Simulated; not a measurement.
**BeAs+ (triplet): the correlation ladder at distance As1–Be2 = 4.563 Å, cc-pVDZ**

Aim: climb from Hartree-Fock through coupled cluster and multireference methods for BeAs+ (triplet) at one geometry and basis, and see what each rung misses.

Computed with an electronic-structure code, Gaussian basis. Level: cc-pVDZ, core rule «outside noble gas», up to 15 orbitals frozen.

Plan: UHF; CCSD(T) on ROHF; CCSD(T) on UHF; BCCD(T) on ROHF; CISD; CCSDT(Q) on ROHF; CCSDT(Q) on UHF; CASSCF and MRCISD+Q, 4 electrons in 4 orbitals; CASSCF and NEVPT2, 4 electrons in 4 orbitals; CASSCF and MRCISD+Q, 6 electrons in 8 orbitals; CASSCF and NEVPT4(SD), 6 electrons in 8 orbitals; CASSCF and NEVPT2, 6 electrons in 8 orbitals; Full CI.

52 further runs of the same task are left out: 25 for a known fault of the program, 2 for a mislabelled method, 20 that didn't finish, 5 set aside as unsound or not needed.

## Step 1: What is computed

The geometry derives from a PBE0/def2-TZVP stationary point (not a proven minimum). One bond is set to the value named and the two fragments are kept rigid. No spin-orbit coupling is included. The filled d shell of As may be among the frozen orbitals whatever the setting's name suggests; the logs give the count.

2 atoms, charge 1, spin multiplicity 3.

Atoms are counted from 1 here; the program's logs count them from 0.

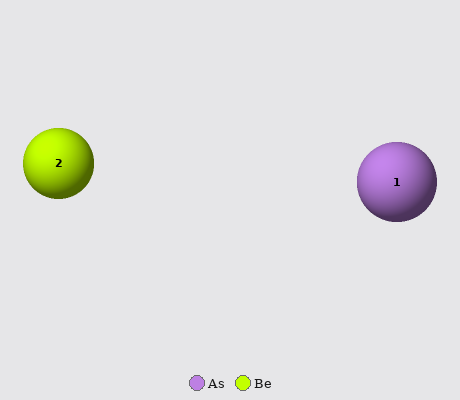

The structure; arsenic purple, beryllium green; atoms are numbered from 1 in the order of the file.

Geometry (Å):

| atom | x (Å) | y (Å) | z (Å) |
| --- | --- | --- | --- |
| As1 | 0.00000 | 0.00000 | 0.00000 |
| Be2 | 0.00000 | 0.00000 | 4.56300 |

In the tables R marks a restricted open-shell determinant and U an unrestricted one; 'valence' is the active space of 6 electrons in 8 orbitals; 'pair' is the active space of 4 electrons in 4 orbitals; energies count from the table's Hartree-Fock row.

## Step 2: UHF

in.yaml reads:

```yaml
crystal:
  periodic: [false, false, false]
  atoms:
    - {symbol: As, position_ang: [0.000000, 0.000000, 0.000000]}
    - {symbol: Be, position_ang: [0.000000, 0.000000, 4.563000]}
basis:
  gaussian: {orbitals: cc-pVDZ}
total_charge: 1
magnetization: {spin_polarized: true, initial_magnetization: 2}
hamiltonian: {xc: hf}
output: {orbitals: {seedname: orbitals}}
```

On the command line:

```
$ dft run in.yaml --threads 1 --pin off --events-out ev --progress --plain --max-ram 2393MiB
```

Output, shortened:

```text
Functional definition: HF
  name "HF"
  cite "Fock, Z. Phys. 61, 126 (1930) doi:10.1007/BF01340294"
  parent pbe
[...]
459 factors; integrals over basis functions are off by at most 2.1e-4 eV
[...]
mean field -61183.33434243 eV, -2248.4460655309 hartree, gradient 9.8e-7 eV, S^2 2.978447; 6 other end points of the search recorded, 0 dependent functions left out
reference -61183.33434243 eV, -2248.4460655309 hartree; 19, 17 occupied and 22, 24 virtual orbitals, 459 factors
Total energy: -61183.33434243 eV, -2248.4460655309 hartree
```

It took 1.6 s on 1 thread of Arm Neoverse V2, shared host.

From the report: ⟨S²⟩ of the determinant 2.978 (pure triplet: 2.00). The determinant is far from a pure spin state, so its energy mixes those of several spin states (harmless only where they are near-degenerate, as at dissociation).

## Step 3: CCSD(T) on ROHF

in.yaml reads:

```yaml
crystal:
  periodic: [false, false, false]
  atoms:
    - {symbol: As, position_ang: [0.000000, 0.000000, 0.000000]}
    - {symbol: Be, position_ang: [0.000000, 0.000000, 4.563000]}
basis:
  gaussian: {orbitals: cc-pVDZ}
total_charge: 1
magnetization: {spin_polarized: false, initial_magnetization: 2}
correlation: {method: ccsd_t, electrons: outside_noble_gas}
```

The command is unchanged.

Output, shortened:

```text
Functional definition: HF
  name "HF"
  cite "Fock, Z. Phys. 61, 126 (1930) doi:10.1007/BF01340294"
  parent pbe
[...]
459 factors; integrals over basis functions are off by at most 2.1e-4 eV
[...]
mean field -61182.09206909 eV, -2248.4004128276 hartree, gradient 7.9e-6 eV, S^2 2.000000; 14 other end points of the search recorded, 0 dependent functions left out
[...]
15 core orbitals not correlated: weight in the atoms' cores, before any rotation towards them, 1.000 or more for the frozen orbitals, at most 0.000 for the correlated occupied ones
reference -61182.09206909 eV, -2248.4004128276 hartree; 4, 2 occupied and 22, 24 virtual orbitals, 459 factors
second order -2.02708533 eV of doubles, -0.07354347 eV of singles
cycle   1  -3.16764174 eV  change   -1.0e-6 eV  update   3.0e-6
perturbative correction -0.06869484 eV, -0.0025244890 hartree
Total energy: -61185.32840567 eV, -2248.5193460033 hartree
```

Run time: 7.5 s. Hardware: 1 thread of Arm Neoverse V2, shared host.

From the report: correlation -3.2363 eV; T1 0.282; largest double amplitude 0.15.

## Step 4: CCSD(T) on UHF

in.yaml: that of step 3 with these lines changed.

```diff
@@ -8,3 +8,3 @@
 total_charge: 1
-magnetization: {spin_polarized: false, initial_magnetization: 2}
+magnetization: {spin_polarized: true, initial_magnetization: 2}
 correlation: {method: ccsd_t, electrons: outside_noble_gas}
```

Launched as before.

Output, shortened:

```text
Functional definition: HF
  name "HF"
  cite "Fock, Z. Phys. 61, 126 (1930) doi:10.1007/BF01340294"
  parent pbe
[...]
459 factors; integrals over basis functions are off by at most 2.1e-4 eV
[...]
mean field -61183.33434243 eV, -2248.4460655309 hartree, gradient 2.7e-6 eV, S^2 2.978447; 13 other end points of the search recorded, 0 dependent functions left out
[...]
15 core orbitals not correlated: weight in the atoms' cores, before any rotation towards them, 1.000 or more for the frozen orbitals, at most 0.000 for the correlated occupied ones
reference -61183.33434243 eV, -2248.4460655309 hartree; 4, 2 occupied and 22, 24 virtual orbitals, 459 factors
second order -1.51309668 eV of doubles, -0.00000000 eV of singles
cycle   1  -1.96786884 eV  change    8.0e-8 eV  update   3.8e-6
perturbative correction -0.03421905 eV, -0.0012575269 hartree
Total energy: -61185.33643032 eV, -2248.5196409036 hartree
```

Wall time 7.5 s (1 thread of Arm Neoverse V2, shared host).

From the report: ⟨S²⟩ of the determinant 2.978 (pure triplet: 2.00); correlation -2.0021 eV; T1 0.065; largest double amplitude 0.06. The determinant is far from a pure spin state, so its energy mixes those of several spin states (harmless only where they are near-degenerate, as at dissociation).

## Step 5: BCCD(T) on ROHF

in.yaml: that of step 4 with these lines changed.

```diff
@@ -8,3 +8,3 @@
 total_charge: 1
-magnetization: {spin_polarized: true, initial_magnetization: 2}
-correlation: {method: ccsd_t, electrons: outside_noble_gas}
+magnetization: {spin_polarized: false, initial_magnetization: 2}
+correlation: {method: bccd_t, electrons: outside_noble_gas}
```

Same command.

Output, shortened:

```text
Functional definition: HF
  name "HF"
  cite "Fock, Z. Phys. 61, 126 (1930) doi:10.1007/BF01340294"
  parent pbe
[...]
459 factors; integrals over basis functions are off by at most 2.1e-4 eV
[...]
mean field -61182.09206909 eV, -2248.4004128276 hartree, gradient 7.9e-6 eV, S^2 2.000000; 14 other end points of the search recorded, 0 dependent functions left out
[...]
reference -61182.09206909 eV, -2248.4004128276 hartree; 4, 2 occupied and 22, 24 virtual orbitals, 459 factors
second order -2.02708533 eV of doubles, -0.07354347 eV of singles
cycle   1  -3.14707390 eV  change    2.1e-2 eV  update   1.9e-1
[...]
cycle  26  -3.19697133 eV  change   -5.7e-7 eV  update   2.9e-6
perturbative correction -0.03477346 eV, -0.0012779012 hartree
Total energy: -61185.32381389 eV, -2248.5191772583 hartree
```

It took 7.5 s on 1 thread of Arm Neoverse V2, shared host.

From the report: correlation -3.2317 eV; largest double amplitude 0.06.

## Step 6: CISD

in.yaml: that of step 5 with these lines changed.

```diff
@@ -9,2 +9,2 @@
 magnetization: {spin_polarized: false, initial_magnetization: 2}
-correlation: {method: bccd_t, electrons: outside_noble_gas}
+correlation: {active_space: {ras: {orbitals: [2, 2, 22], electrons: 6, max_holes: 2, max_particles: 2}, fixed_orbitals: true}}
```

Launched as before.

Output, shortened:

```text
Functional definition: HF
  name "HF"
  cite "Fock, Z. Phys. 61, 126 (1930) doi:10.1007/BF01340294"
  parent pbe
[...]
459 factors; integrals over basis functions are off by at most 2.1e-4 eV
[...]
mean field -61182.09206909 eV, -2248.4004128276 hartree, gradient 7.9e-6 eV, S^2 2.000000; 12 other end points of the search recorded, 0 dependent functions left out
reference -61182.09206909 eV, -2248.4004128276 hartree; 19, 17 occupied and 22, 24 virtual orbitals, 459 factors
state -61184.94788325 eV, -2248.5053620622 hartree
Total energy: -61184.94788325 eV, -2248.5053620622 hartree
```

Wall time 1.9 s (1 thread of Arm Neoverse V2, shared host).

From the report: 5,020 determinants.

## Step 7: CCSDT(Q) on ROHF

in.yaml: that of step 6 with these lines changed.

```diff
@@ -9,2 +9,2 @@
 magnetization: {spin_polarized: false, initial_magnetization: 2}
-correlation: {active_space: {ras: {orbitals: [2, 2, 22], electrons: 6, max_holes: 2, max_particles: 2}, fixed_orbitals: true}}
+correlation: {method: ccsdt_q, electrons: outside_noble_gas}
```

Same command.

Output, shortened:

```text
Functional definition: HF
  name "HF"
  cite "Fock, Z. Phys. 61, 126 (1930) doi:10.1007/BF01340294"
  parent pbe
[...]
734 factors; integrals over basis functions are off by at most 1.4e-7 eV
[...]
mean field -61182.09207946 eV, -2248.4004132085 hartree, gradient 9.5e-6 eV, S^2 2.000000; 14 other end points of the search recorded, 0 dependent functions left out
[...]
reference -61182.09207946 eV, -2248.4004132085 hartree; 4, 2 occupied and 22, 24 virtual orbitals, 734 factors
second order -2.02713109 eV of doubles, -0.07354310 eV of singles
cycle   1  -2.59515837 eV  change   -4.9e-1 eV  update   1.6e-1
[...]
cycle  38  -3.25993548 eV  change   -7.9e-8 eV  update   1.5e-7
perturbative correction -0.01294362 eV, -0.0004756693 hartree
Total energy: -61185.36495856 eV, -2248.5206892971 hartree
```

Wall time 11 s (1 thread of Arm Neoverse V2, shared host).

From the report: correlation -3.2729 eV; T1 0.231; largest double amplitude 0.39.

## Step 8: CCSDT(Q) on UHF

in.yaml: that of step 7 with these lines changed.

```diff
@@ -8,3 +8,3 @@
 total_charge: 1
-magnetization: {spin_polarized: false, initial_magnetization: 2}
+magnetization: {spin_polarized: true, initial_magnetization: 2}
 correlation: {method: ccsdt_q, electrons: outside_noble_gas}
```

Launched as before.

Output:

```text
Functional definition: HF
  name "HF"
  cite "Fock, Z. Phys. 61, 126 (1930) doi:10.1007/BF01340294"
  parent pbe
  exchange = exact_x
  correlation = 0
734 factors; integrals over basis functions are off by at most 1.4e-7 eV
mean field evaluation 1: about -61181.5052 eV, gradient 6.2e0 eV
mean field evaluation 2: about -61181.5093 eV, gradient 6.2e0 eV
mean field evaluation 4: about -61182.1846 eV, gradient 9.8e-1 eV
mean field evaluation 8: about -61182.2298 eV, gradient 5.0e-1 eV
mean field evaluation 16: about -61182.5005 eV, gradient 1.0e-2 eV
mean field evaluation 32: about -61182.1772 eV, gradient 2.5e-1 eV
mean field evaluation 64: about -61183.3338 eV, gradient 1.6e-1 eV
mean field evaluation 96: about -61182.4136 eV, gradient 2.2e-6 eV
mean field evaluation 128: about -61182.4798 eV, gradient 5.7e-1 eV
mean field evaluation 160: about -61182.0216 eV, gradient 6.0e-5 eV
mean field evaluation 192: about -61179.4661 eV, gradient 8.1e0 eV
mean field evaluation 224: about -61182.4136 eV, gradient 1.0e-2 eV
mean field evaluation 256: about -61181.9413 eV, gradient 8.9e-1 eV
mean field evaluation 288: about -61182.0216 eV, gradient 2.6e-2 eV
mean field evaluation 320: about -61181.9574 eV, gradient 5.1e-2 eV
mean field evaluation 352: about -61181.9548 eV, gradient 1.1e-1 eV
mean field evaluation 384: about -61181.9532 eV, gradient 1.1e-1 eV
mean field evaluation 416: about -61181.8361 eV, gradient 3.6e-1 eV
mean field evaluation 448: about -61182.1842 eV, gradient 1.9e-1 eV
mean field evaluation 480: about -61181.5370 eV, gradient 1.8e0 eV
mean field evaluation 512: about -61181.4140 eV, gradient 6.0e-1 eV
mean field evaluation 544: about -61181.5397 eV, gradient 4.3e0 eV
mean field evaluation 576: about -61182.0241 eV, gradient 9.0e0 eV
mean field evaluation 608: about -61181.5214 eV, gradient 6.6e0 eV
mean field -61183.33434534 eV, -2248.4460656375 hartree, gradient 1.9e-6 eV, S^2 2.978446; 12 other end points of the search recorded, 0 dependent functions left out
determinant -61183.33434534 eV, -2248.4460656375 hartree, with singles and doubles -61185.26501583 eV, -2248.5170164697 hartree
determinant -61182.50052142 eV, -2248.4154231739 hartree, with singles and doubles -61184.72971085 eV, -2248.4973443745 hartree
determinant -61182.41362694 eV, -2248.4122298608 hartree, with singles and doubles -61184.46650335 eV, -2248.4876716772 hartree
determinant -61182.19311633 eV, -2248.4041262452 hartree, with singles and doubles -61185.11044851 eV, -2248.5113362254 hartree
determinant -61182.02161428 eV, -2248.3978236610 hartree, with singles and doubles -61184.78081309 eV, -2248.4992223469 hartree
determinant -61181.89004136 eV, -2248.3929884453 hartree, with singles and doubles -61184.67427375 eV, -2248.4953070987 hartree
determinant -61183.33434534 eV, -2248.4460656375 hartree, with singles and doubles -61185.30222145 eV, -2248.5183837509 hartree
determinant -61182.50052142 eV, -2248.4154231739 hartree, with singles and doubles -61184.92819751 eV, -2248.5046386247 hartree
determinant -61182.19311633 eV, -2248.4041262452 hartree, with singles and doubles -61185.26015477 eV, -2248.5168378288 hartree
determinant -61182.02161428 eV, -2248.3978236610 hartree, with singles and doubles -61184.78873880 eV, -2248.4995136116 hartree
15 core orbitals not correlated: weight in the atoms' cores, before any rotation towards them, 1.000 or more for the frozen orbitals, at most 0.000 for the correlated occupied ones
reference -61183.33434534 eV, -2248.4460656375 hartree; 4, 2 occupied and 22, 24 virtual orbitals, 734 factors
second order -1.51309630 eV of doubles, -0.00000000 eV of singles
cycle   1  -1.83221875 eV  change   -3.2e-1 eV  update   4.7e-2
cycle   2  -1.95397134 eV  change   -1.2e-1 eV  update   2.3e-2
cycle   3  -1.95908674 eV  change   -5.1e-3 eV  update   1.9e-2
cycle   4  -1.98610425 eV  change   -2.7e-2 eV  update   1.8e-2
cycle   5  -1.99711682 eV  change   -1.1e-2 eV  update   1.3e-2
cycle   6  -2.00285961 eV  change   -5.7e-3 eV  update   8.1e-3
cycle   7  -2.00872489 eV  change   -5.9e-3 eV  update   5.5e-3
cycle   8  -2.01135153 eV  change   -2.6e-3 eV  update   8.2e-3
cycle   9  -2.01208374 eV  change   -7.3e-4 eV  update   4.0e-3
cycle  10  -2.01317648 eV  change   -1.1e-3 eV  update   3.1e-3
cycle  11  -2.01292687 eV  change    2.5e-4 eV  update   2.7e-3
cycle  12  -2.01350425 eV  change   -5.8e-4 eV  update   2.8e-3
cycle  13  -2.01479983 eV  change   -1.3e-3 eV  update   2.5e-3
cycle  14  -2.01596898 eV  change   -1.2e-3 eV  update   2.3e-3
cycle  15  -2.01707107 eV  change   -1.1e-3 eV  update   2.2e-3
cycle  16  -2.01774767 eV  change   -6.8e-4 eV  update   2.2e-3
cycle  17  -2.01860941 eV  change   -8.6e-4 eV  update   2.2e-3
cycle  18  -2.02064126 eV  change   -2.0e-3 eV  update   2.3e-3
cycle  19  -2.02283963 eV  change   -2.2e-3 eV  update   2.3e-3
cycle  20  -2.02817139 eV  change   -5.3e-3 eV  update   2.3e-3
cycle  21  -2.03089403 eV  change   -2.7e-3 eV  update   2.8e-3
cycle  22  -2.03215966 eV  change   -1.3e-3 eV  update   3.9e-3
cycle  23  -2.03241408 eV  change   -2.5e-4 eV  update   2.7e-3
cycle  24  -2.03259173 eV  change   -1.8e-4 eV  update   6.0e-4
cycle  25  -2.03287610 eV  change   -2.8e-4 eV  update   3.5e-4
cycle  26  -2.03308145 eV  change   -2.1e-4 eV  update   3.4e-4
cycle  27  -2.03313827 eV  change   -5.7e-5 eV  update   3.0e-4
cycle  28  -2.03319236 eV  change   -5.4e-5 eV  update   2.5e-4
cycle  29  -2.03319118 eV  change    1.2e-6 eV  update   1.0e-4
cycle  30  -2.03317498 eV  change    1.6e-5 eV  update   9.7e-5
cycle  31  -2.03316493 eV  change    1.0e-5 eV  update   6.5e-5
cycle  32  -2.03315727 eV  change    7.7e-6 eV  update   5.5e-5
cycle  33  -2.03315207 eV  change    5.2e-6 eV  update   4.7e-5
cycle  34  -2.03314723 eV  change    4.8e-6 eV  update   5.0e-5
cycle  35  -2.03314311 eV  change    4.1e-6 eV  update   2.1e-5
cycle  36  -2.03313739 eV  change    5.7e-6 eV  update   2.4e-5
cycle  37  -2.03313320 eV  change    4.2e-6 eV  update   3.2e-5
cycle  38  -2.03312650 eV  change    6.7e-6 eV  update   2.7e-5
cycle  39  -2.03311734 eV  change    9.2e-6 eV  update   2.9e-5
cycle  40  -2.03310807 eV  change    9.3e-6 eV  update   2.5e-5
cycle  41  -2.03309651 eV  change    1.2e-5 eV  update   1.7e-5
cycle  42  -2.03307841 eV  change    1.8e-5 eV  update   2.8e-5
cycle  43  -2.03306364 eV  change    1.5e-5 eV  update   4.0e-5
cycle  44  -2.03304902 eV  change    1.5e-5 eV  update   2.5e-5
cycle  45  -2.03303750 eV  change    1.2e-5 eV  update   1.3e-5
cycle  46  -2.03303111 eV  change    6.4e-6 eV  update   1.6e-5
cycle  47  -2.03302769 eV  change    3.4e-6 eV  update   1.6e-5
cycle  48  -2.03302453 eV  change    3.2e-6 eV  update   1.8e-5
cycle  49  -2.03302335 eV  change    1.2e-6 eV  update   2.1e-5
cycle  50  -2.03302258 eV  change    7.7e-7 eV  update   1.7e-5
cycle  51  -2.03302165 eV  change    9.3e-7 eV  update   1.4e-5
cycle  52  -2.03302157 eV  change    8.5e-8 eV  update   1.4e-5
cycle  53  -2.03302118 eV  change    3.9e-7 eV  update   1.3e-5
cycle  54  -2.03302117 eV  change    8.6e-9 eV  update   8.5e-6
cycle  55  -2.03302117 eV  change   -2.6e-9 eV  update   2.1e-6
cycle  56  -2.03302128 eV  change   -1.1e-7 eV  update   1.8e-6
cycle  57  -2.03302133 eV  change   -5.1e-8 eV  update   2.8e-6
cycle  58  -2.03302157 eV  change   -2.4e-7 eV  update   6.2e-7
cycle  59  -2.03302171 eV  change   -1.4e-7 eV  update   4.5e-6
cycle  60  -2.03302169 eV  change    2.7e-8 eV  update   3.6e-6
cycle  61  -2.03302173 eV  change   -4.1e-8 eV  update   3.4e-6
cycle  62  -2.03302165 eV  change    7.7e-8 eV  update   1.2e-6
cycle  63  -2.03302152 eV  change    1.3e-7 eV  update   1.8e-6
cycle  64  -2.03302159 eV  change   -7.2e-8 eV  update   1.8e-6
cycle  65  -2.03302197 eV  change   -3.8e-7 eV  update   2.3e-6
cycle  66  -2.03302237 eV  change   -4.0e-7 eV  update   1.3e-6
cycle  67  -2.03302296 eV  change   -5.9e-7 eV  update   1.8e-6
cycle  68  -2.03302331 eV  change   -3.5e-7 eV  update   4.4e-6
cycle  69  -2.03302358 eV  change   -2.7e-7 eV  update   7.7e-7
cycle   1  -2.03302390 eV  update   1.5e-6
cycle   2  -2.03302390 eV  change    1.3e-9 eV  update   1.8e-6
cycle   3  -2.03302389 eV  change    2.5e-9 eV  update   3.0e-7
cycle   4  -2.03302389 eV  change  -3.9e-10 eV  update   2.9e-7
cycle   5  -2.03302389 eV  change   -1.2e-9 eV  update   2.4e-7
cycle   6  -2.03302389 eV  change    6.1e-9 eV  update   2.4e-7
cycle   7  -2.03302389 eV  change   6.5e-11 eV  update   2.7e-7
cycle   8  -2.03302391 eV  change   -2.2e-8 eV  update   2.1e-7
cycle   9  -2.03302397 eV  change   -5.7e-8 eV  update   2.4e-7
cycle  10  -2.03302403 eV  change   -6.3e-8 eV  update   3.7e-7
cycle  11  -2.03302416 eV  change   -1.3e-7 eV  update   5.9e-7
cycle  12  -2.03302438 eV  change   -2.3e-7 eV  update   3.2e-7
cycle  13  -2.03302464 eV  change   -2.6e-7 eV  update   2.7e-7
cycle  14  -2.03302491 eV  change   -2.7e-7 eV  update   4.3e-7
cycle  15  -2.03302511 eV  change   -2.0e-7 eV  update   1.3e-7
perturbative correction -0.00463830 eV, -0.0001704543 hartree
Total energy: -61185.37200875 eV, -2248.5209483868 hartree
```

Run time: 19 s. Hardware: 1 thread of Arm Neoverse V2, shared host.

From the report: ⟨S²⟩ of the determinant 2.978 (pure triplet: 2.00); correlation -2.0377 eV; T1 0.106; largest double amplitude 0.25. The determinant is far from a pure spin state, so its energy mixes those of several spin states (harmless only where they are near-degenerate, as at dissociation).

## Step 9: CASSCF and MRCISD+Q, 4 electrons in 4 orbitals

in.yaml reads:

```yaml
crystal:
  periodic: [false, false, false]
  atoms:
    - {symbol: As, position_ang: [0.000000, 0.000000, 0.000000]}
    - {symbol: Be, position_ang: [0.000000, 0.000000, 4.563000]}
basis:
  gaussian: {orbitals: cc-pVDZ}
total_charge: 1
magnetization: {spin_polarized: false, initial_magnetization: 2}
correlation: {method: fic_mrcisd_q, electrons: outside_noble_gas, active_space: {window: {electrons: 4, orbitals: 4}}}
```

Launched as before.

Output, shortened:

```text
Functional definition: HF
  name "HF"
  cite "Fock, Z. Phys. 61, 126 (1930) doi:10.1007/BF01340294"
  parent pbe
[...]
459 factors; integrals over basis functions are off by at most 2.1e-4 eV
[...]
mean field -61182.09206909 eV, -2248.4004128276 hartree, gradient 7.9e-6 eV, S^2 2.000000; 12 other end points of the search recorded, 0 dependent functions left out
[...]
contracted CI cycle   6: correlation -1.91661014 eV, -0.0704341233 hartree, residual 1.06e-2 eV
contracted CI cycle   7: correlation -1.91661353 eV, -0.0704342480 hartree, residual 4.11e-3 eV
contracted CI cycle   8: correlation -1.91661411 eV, -0.0704342693 hartree, residual 1.38e-3 eV
contracted CI cycle   9: correlation -1.91661418 eV, -0.0704342719 hartree, residual 5.98e-4 eV
state -61183.32427764 eV, -2248.4456956565 hartree; corrected -61185.33926876 eV, -2248.5197452145 hartree
Total energy: -61185.33926876 eV, -2248.5197452145 hartree
```

It took 2 s on 1 thread of Arm Neoverse V2, shared host.

From the report: 10 determinants; active occupations 1.21, 1.00, 1.00, 0.79.

## Step 10: CASSCF and NEVPT2, 4 electrons in 4 orbitals

in.yaml: that of step 9 with these lines changed.

```diff
@@ -9,2 +9,2 @@
 magnetization: {spin_polarized: false, initial_magnetization: 2}
-correlation: {method: fic_mrcisd_q, electrons: outside_noble_gas, active_space: {window: {electrons: 4, orbitals: 4}}}
+correlation: {method: sc_nevpt2, electrons: outside_noble_gas, active_space: {window: {electrons: 4, orbitals: 4}}}
```

Launched as before.

Output, shortened:

```text
Functional definition: HF
  name "HF"
  cite "Fock, Z. Phys. 61, 126 (1930) doi:10.1007/BF01340294"
  parent pbe
[...]
459 factors; integrals over basis functions are off by at most 2.1e-4 eV
[...]
mean field -61182.09206909 eV, -2248.4004128276 hartree, gradient 7.9e-6 eV, S^2 2.000000; 12 other end points of the search recorded, 0 dependent functions left out
reference -61182.09206909 eV, -2248.4004128276 hartree; 19, 17 occupied and 22, 24 virtual orbitals, 459 factors
state -61183.32427764 eV, -2248.4456956565 hartree
state -61183.32427764 eV, -2248.4456956565 hartree; corrected -61184.88208387 eV, -2248.5029439796 hartree
Total energy: -61184.88208387 eV, -2248.5029439796 hartree
```

Wall time 1.8 s (1 thread of Arm Neoverse V2, shared host).

From the report: 10 determinants; active occupations 1.21, 1.00, 1.00, 0.79.

(Part 1 of 2 ends here.)
